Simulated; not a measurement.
**NdH2: density, localisation and related maps**

```xyz
12
Lattice="5.4288 0.0000 0.0000 0.0000 5.4288 0.0000 0.0000 0.0000 5.4288" Properties=species:S:1:pos:R:3 pbc="T T T"
Nd    0.0000    0.0000    0.0000
Nd    2.7144    2.7144    0.0000
Nd    2.7144    0.0000    2.7144
Nd    0.0000    2.7144    2.7144
H     4.0716    1.3572    1.3572
H     1.3572    4.0716    1.3572
H     1.3572    1.3572    4.0716
H     4.0716    4.0716    4.0716
H     1.3572    1.3572    1.3572
H     4.0716    4.0716    1.3572
H     4.0716    1.3572    4.0716
H     1.3572    4.0716    4.0716
```

Space group Fm-3m; the SCF solution may not be the lowest one; no Hubbard U on the f states and no spin–orbit coupling; spin-polarised.

These are results of an electronic-structure code, Kohn-Sham DFT of a periodic cell, PBEsol, built-in PAW, not measurements.

Core electrons are frozen (PAW), and the valence fields are smoothed inside the atomic spheres.

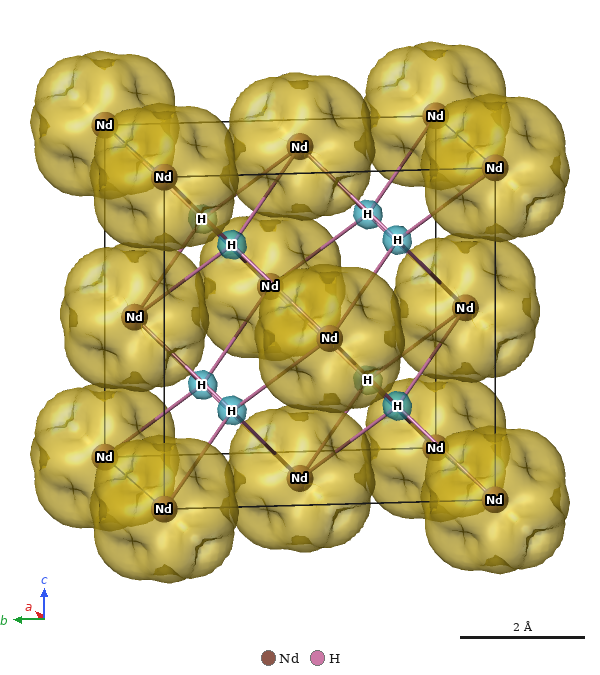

Figure 1. Isosurfaces of the spin density at +0.04 (yellow) and −0.04 e/Å³ (cyan), seen at an oblique angle. Sticks mark near contacts.

Question: Describe the spin distribution.

Answer: The spin density sits on Nd: +3.1 μB (×4) in one cell of 12 atoms: parallel moments, as they must be, since the calculation's own cell holds one magnetic site. The cell of the calculation (3 atoms) carries 3.7 μB of net spin moment.

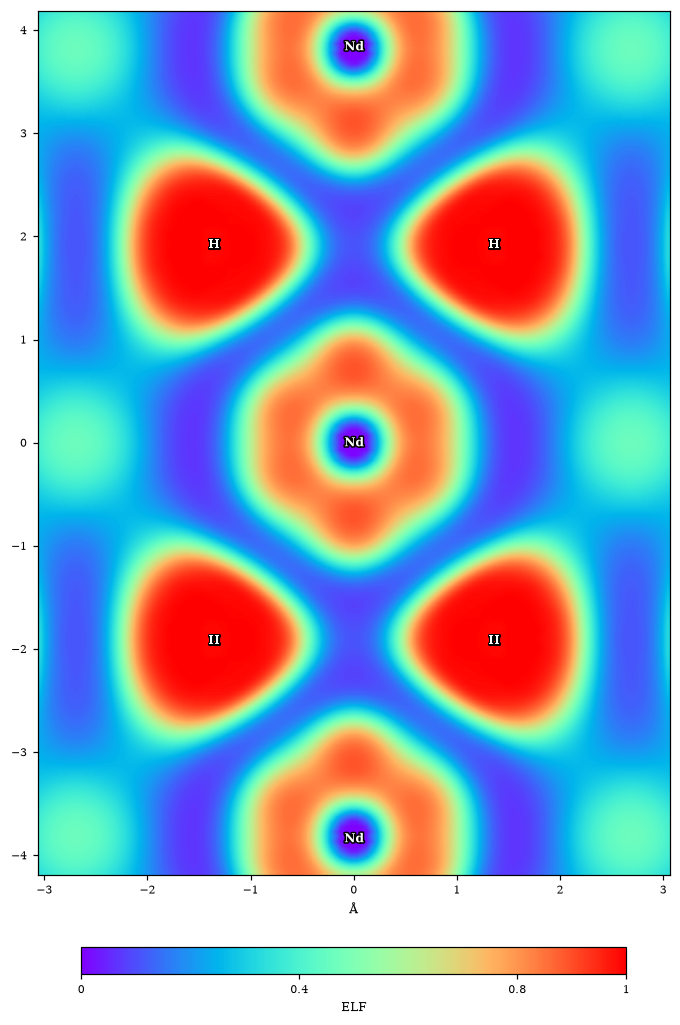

Figure 2. Electron localisation function on the (011) plane of the conventional cell.

Question: What does the map show?

Answer: The section cuts through Nd and H sites.
Nd–H (2.35 Å): the ELF climbs to about 1 towards the hydrogen.
The features right at Nd lie inside the PAW spheres, where the map follows smoothed inner orbitals and isn't to be read closely.

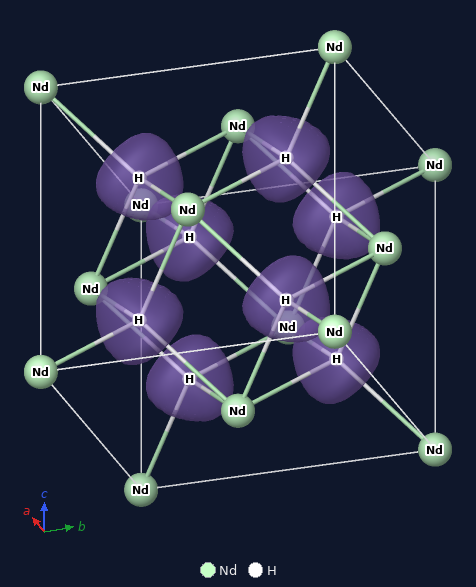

Figure 3. Isosurface of the ELF at 0.8 (purple), seen at an oblique angle. Core shells and regions of very low density are left out. Sticks mark near contacts.

Question: What do the ELF domains correspond to?

Answer: The surface consists of eight regions around hydrogen nuclei, counted in one cell of 12 atoms. Regions shared between cells count once.

The PBEsol cell relaxation behind this (3 atoms in its input) took 3.9 s of wall time on 2 threads of Intel Xeon 6975P-C (Granite Rapids), with a peak memory of 0.4 GiB. Launch command: `dft run input.yaml --threads 2 --pin off --max-ram 5632MiB --backend cpu --events-out ev --progress --plain --runs-dir out`. The host was shared with other jobs. The program was a development build.
